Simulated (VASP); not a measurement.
# LiH: electronic free energy of the static lattice less the lowest against volume, fitted and tested on a withheld row

The database entry behind the starting cell differs from later determinations by our own check (the deuteride, about 0.2 % short), so it need not match the best structure at ambient conditions.

System: LiH, 1 Li and 1 H in the cell, space group Fm-3m. From the study “A VASP study of LiH (r2SCAN + rVV10): structure first, properties next”.

Method: r2SCAN with rVV10; plane waves and PAW (Li_sv, H) (VASP 6.6.1). Settings shared by all rows: PAW datasets (Li_sv, H), PAW release PBE 64, 10×10×10 k-mesh, ENCUT 650 eV, ISMEAR 0, SIGMA 0.05 eV. Semilocal functionals usually underestimate gaps. No search among competing phases was made, and a listed structure need not be the one stable at ambient conditions. All values are for a static lattice at zero temperature.

Each row is one run; the cell is scaled evenly and the fractional positions agree within 0.0002.

The table, with one value held back:

| volume (Å³/atom) | electronic free energy of the static lattice less the lowest (meV/atom) |
| --- | --- |
| 7.412 | 5.352 |
| 7.5697 | ? |
| 7.7274 | 0.760 |
| 7.8851 | 0.000 |
| 8.0428 | 0.001 |
| 8.2005 | 0.661 |
| 8.3582 | 1.849 |

**Question.** Choose a law, fit it, and give the withheld electronic free energy of the static lattice less the lowest (volume = 7.5697 Å³/atom).

**Law.** Energy against volume follows the Birch–Murnaghan form, which is a polynomial in the Eulerian strain: third order, a cubic in t = (V/7.8851)^(−2/3) − 1. In symbols, E = c0 + c1 t + c2 t² + c3 t³, with electronic free energy of the static lattice less the lowest in meV/atom.

**Fit.** Least squares on 6 rows gives c0 = -0.0086043, c1 = 26.6512, c2 = 2173.59 and c3 = 5127.65.

| volume (Å³/atom) | t | computed | fit | computed − fit |
| --- | --- | --- | --- | --- |
| 7.412 | 0.042112 | 5.352 | 5.3514 | 0.0006 |
| 7.7274 | 0.013559 | 0.760 | 0.7652 | -0.0052 |
| 7.8851 | 0 | 0.000 | -0.0086 | 0.0086 |
| 8.0428 | -0.013115 | 0.001 | 0.0042 | -0.0032 |
| 8.2005 | -0.025808 | 0.661 | 0.6632 | -0.0022 |
| 8.3582 | -0.038101 | 1.849 | 1.8477 | 0.0013 |

The slope vanishes at t = -0.00627, so the minimum lies at V = 7.8851 × (1 + t)^(−3/2) = 7.96 Å³/atom. There B = V d²E/dV² = (4/9)(1 + t)² (d²E/dt²) / V = 36.7 GPa.

**Prediction.** At volume = 7.5697 Å³/atom, t = 0.027588, so the law predicts 2.4886 meV/atom. The computed value is 2.576 meV/atom, 0.0874 above the prediction. The row lies between fitted rows, so this is an interpolation. The miss is 20 times the rms residual of the fit, 0.0044.

So the prediction fails: the law follows the fitted rows but not this one.

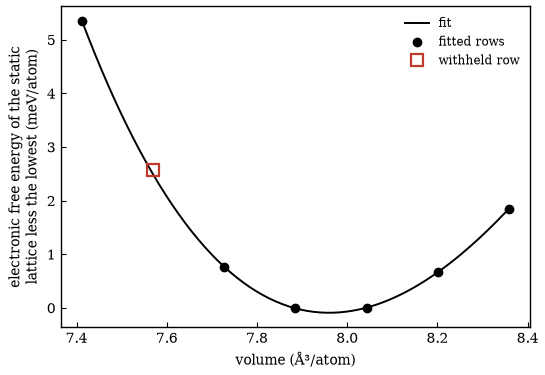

The rows, the fitted law and the withheld row.

Measured cost of this study's runs, whether or not they are used above (VASP, SCF, r2SCAN+rVV10, LiH, 2 atoms, k-mesh 10×10×10, cutoff 650 eV): 7 runs, 34 to 41 s each, on 2 MPI ranks of AMD EPYC 7R43 (Zen 3), shared host.

[Hosts, paths, dates, database ids (printed as entryN), source tags and the programs' standing remarks are cut or masked in the printed files.]

[A measured line is paired with the nearest computed mode of its activity, which favours agreement.]

[In band tables of VASP the shares of atoms and orbitals are scaled to a sum of 1 inside the atoms' spheres.]
